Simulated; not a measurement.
## A series of single points on MgO

System: MgO (Cc, 4 atoms in the cell).
Method: DFT PBEsol, scalar-relativistic, plane waves, PAW, PAW set soft_1, no spin polarisation.

The 7 runs differ only in the geometry, by an even scaling of the cell at fixed fractional positions. The structure derives from a Materials Project entry.

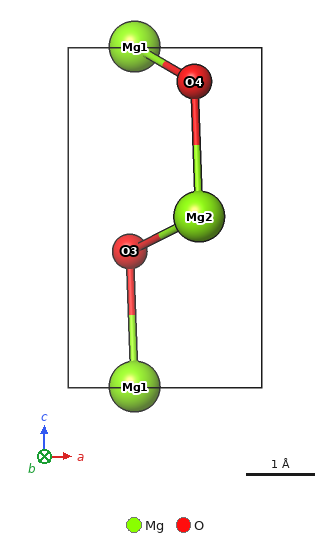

Figure 1. The structure of run 4 (ball-and-stick view of the cell of the calculation, along the b axis; atoms are numbered from 1 in the order of the input).

### Input of run 4
```yaml
crystal:
  lattice:
    - [3.3034677759, 0.0, 0.0]
    - [-1.651733888, 2.8608870145, 0.0]
    - [0.0, 0.0, 5.0193881071]
  atoms:
    - { symbol: Mg, position: [0.3432964942, 0.6666666667, 0.0036583441] }
    - { symbol: Mg, position: [0.6766298275, 0.3333333333, 0.5036583441] }
    - { symbol: O, position: [0.3181977233, 0.6666666667, 0.4009416559] }
    - { symbol: O, position: [0.6515310566, 0.3333333333, 0.9009416559] }
basis:
  ecutwfc: 520.0
kpoints:
  mp_grid: { grid: [9, 9, 6] }
hamiltonian:
  xc: pbesol
  pseudopotentials: { kind: paw, paw: { folder: soft_1 } }
scf:
  occupations: { method: gaussian, width: 0.05 }
output:
  forces: true
  stress: true
  eigenvalues: true
```

Command:
```bash
dft run input.yaml --threads 1 --pin off --max-ram 2048MiB --backend cpu --events-out ev --progress --plain --runs-dir out
```

Run 3 differs from it as follows:
```diff
-    - [3.3034677759, 0.0, 0.0]
-    - [-1.651733888, 2.8608870145, 0.0]
-    - [0.0, 0.0, 5.0193881071]
+    - [3.2760489934, 0.0, 0.0]
+    - [-1.6380244967, 2.8371416523, 0.0]
+    - [0.0, 0.0, 4.9777271858]
```

### Results, with one run withheld

| run | volume per atom (Å³) | free energy per atom, from the lowest run given (meV) | pressure (GPa) | gap on the mesh (eV) |
| --- | --- | --- | --- | --- |
| 1 | 10.992 | 30.57 | 11.37 | 3.77 |
| 2 | 11.275 | 14.05 | 7.40 | 3.62 |
| 3 | 11.567 | ? | ? | ? |
| 4 | 11.859 | 0.00 | 0.58 | 3.35 |
| 5 | 12.157 | 1.64 | −2.29 | 3.22 |
| 6 | 12.464 | 8.58 | −4.90 | 3.09 |
| 7 | 12.771 | 20.25 | −7.20 | 2.96 |

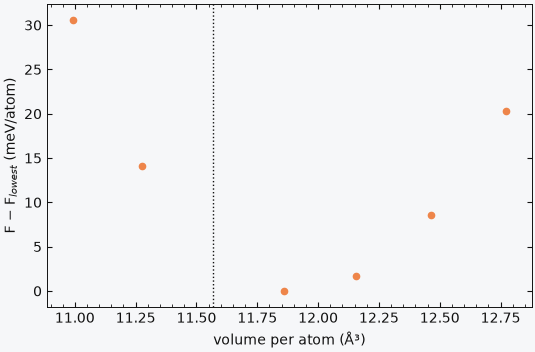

Figure 2. Free energy per atom of the runs given; the dotted line marks run 3.

Fit the runs given and predict run 3.

A cubic polynomial in V^(−2/3) (the Birch–Murnaghan form), fitted to the 6 runs given, misses them by at most 0.01 meV per atom. With x = V^(−2/3) − 0.19194 Å⁻², it reads F = −0.090619 + 146.72 x + 2.7258e+05 x² + 8669.1 x³ (meV per atom). At run 3 it gives 3.92 meV per atom, and the run itself gives 3.94. The slope of the fit gives a pressure −dF/dV of 3.79 GPa there, and the run prints 3.79 GPa. The fit has its minimum at 11.917 Å³ per atom, where V d²F/dV² gives 120 GPa. Cell shape and fractional positions are held, so this is the stiffness under even scaling; the relaxed bulk modulus wasn't computed. The gap on the mesh goes, without turning, from 3.77 eV in run 1 to 2.96 eV in run 7; run 3 has 3.48 eV. These are gaps of this functional on this mesh, which can miss the band edges; they aren't the measured gap.

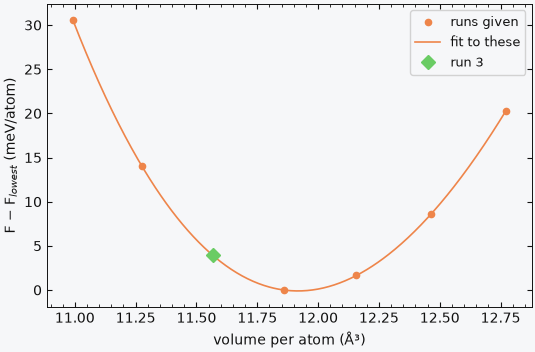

Figure 3. The fit and the withheld run.

### Output, shortened to warnings, some set-up lines, iterations and results (run 3)
```
Warning: [file] the record states the generating functional pbe (its physics header spells it `PBE`), which answers neither for hamiltonian.xc's functional nor for the pbesol family's — results may be inconsistent (PPs are generated against a specific XC)
Warning: [file] the record states the generating functional pbe (its physics header spells it `PBE`), which answers neither for hamiltonian.xc's functional nor for the pbesol family's — results may be inconsistent (PPs are generated against a specific XC)
Basis set: ecut = 520 eV, 1231 PW (Γ), exchange–correlation on 50×50×80 points (8 copies of the dense FFT grid, shifted against one another)
Symmetry: 2 space group operations
k-points: 140 of 486 (time reversal used)
Initial density: superposition of atomic densities (chi_scale 0.1, normalization cell, long waves kept (reshape's long-wave potential 0.00 eV rms))
[...]
SCF iter   1: F=—  HF=-4951.535615 eV  |F-HF|=—  |Δ(HF+E_count)|=         —  Δρ=6.84e-2  dr2=1.71e0  ethr=3.10e-3  ⟨swp⟩=6.1  Hψ=13686  notcnv=0
SCF iter   2: F=—  HF=-4951.245380 eV  |F-HF|=—  |Δ(HF+E_count)|=   2.90e-1  Δρ=3.62e-2  dr2=5.21e-1  ethr=3.10e-3  ⟨swp⟩=3.0  Hψ=6029  notcnv=0
SCF iter   3: F=—  HF=-4951.209344 eV  |F-HF|=—  |Δ(HF+E_count)|=   3.60e-2  Δρ=8.68e-3  dr2=4.64e-2  ethr=1.63e-3  ⟨swp⟩=3.0  Hψ=5297  notcnv=0
SCF iter   4: F=—  HF=-4951.207232 eV  |F-HF|=—  |Δ(HF+E_count)|=   2.11e-3  Δρ=4.89e-3  dr2=7.39e-3  ethr=1.45e-4  ⟨swp⟩=2.0  Hψ=4458  notcnv=0
SCF iter   5: F=—  HF=-4951.206365 eV  |F-HF|=—  |Δ(HF+E_count)|=   8.67e-4  Δρ=1.10e-3  dr2=3.66e-4  ethr=2.31e-5  ⟨swp⟩=2.0  Hψ=4337  notcnv=0
SCF iter   6: F=—  HF=-4951.206859 eV  |F-HF|=—  |Δ(HF+E_count)|=   4.94e-4  Δρ=1.17e-4  dr2=4.90e-6  ethr=1.14e-6  ⟨swp⟩=2.0  Hψ=3603  notcnv=0
SCF iter   7: F=—  HF=-4951.206891 eV  |F-HF|=—  |Δ(HF+E_count)|=   3.21e-5  Δρ=2.04e-5  dr2=1.89e-7  ethr=1.53e-8  ⟨swp⟩=2.5  Hψ=4514  notcnv=0
SCF iter   8: F=-4951.206891 eV  HF=-4951.206891 eV  |F-HF|=9.30e-10  |Δ(HF+E_count)|=   9.93e-8  Δρ=3.90e-6  dr2=5.76e-9  ethr=3.13e-10  ⟨swp⟩=5.8  Hψ=12835  notcnv=0
SCF 1 converged in 8 iterations: F = -4951.206891 eV  dr2 = 5.76e-9
SCF converged after 8 iterations
Free energy (F): -4951.206891 eV
Harris-Foulkes:  -4951.206891 eV  (|F-HF|=9.30e-10)
Internal energy: -4951.206891 eV  (E = F + TS)
E sigma→0 (E₀):  -4951.206891 eV
Fermi energy:    6.786056 eV
--- Per-component energies (eV) ---
  E_band       = -662.863406
  E_kinetic    = 483.547253
  E_local      = -3888.213756  (includes V_loc(G=0)·N_el)
  E_nonlocal   = 496.074603
  E_hartree    = 1333.767984
  E_xc         = -197.501591
  E_vxc        = -254.295251  (∫ρ·V_xc dr)
  E_paw        = -892.014642  (= ΣΔE_a)
  E_vpaw       = -167.513333  (= ΣTr[D̂ρ^β])
  E_aug_tail   = 0.000399  (compensation charges beyond the density's cutoff)
  E_ewald      = -2287.055439
  E_core_change = 0.188300  (= ΣΔE_core)
  E_smearing   = -0.000000  (= −TS)
  E_closure    = -0.000000  (closes the sum)
  Σ components = -4951.206891   (vs F -4951.206891, Δ=0.00e0)
--- Forces (eV/Å), atoms counted from 1 ---
  atom   1  Mg    -0.86859483     0.12641276     0.05040701
  atom   2  Mg    -0.86859483    -0.12641276     0.05040701
  atom   3  O      0.86859110     0.12560525    -0.05043073
  atom   4  O      0.86859110    -0.12560525    -0.05043073
  max |Σ_I F_I| component: 4.75e-5 eV/Å
--- Stress (GPa, compression-positive) ---
        4.560009       0.000000      -2.446728
        0.000000       3.890594       0.000000
       -2.446719       0.000000       2.920862
  P = ⅓ Tr σ = 3.7905 GPa (37.905 kbar)
```

Warnings of the run: the PAW datasets were made with another functional.

Run times: 7 timed runs behind this (PBEsol single point; inputs of 4 atoms) took 13 to 19 s of wall time each (median 16 s), on one thread of Intel Xeon Platinum 8259CL (Skylake/Cascade Lake). The hosts were shared with other jobs. The program was a development build.
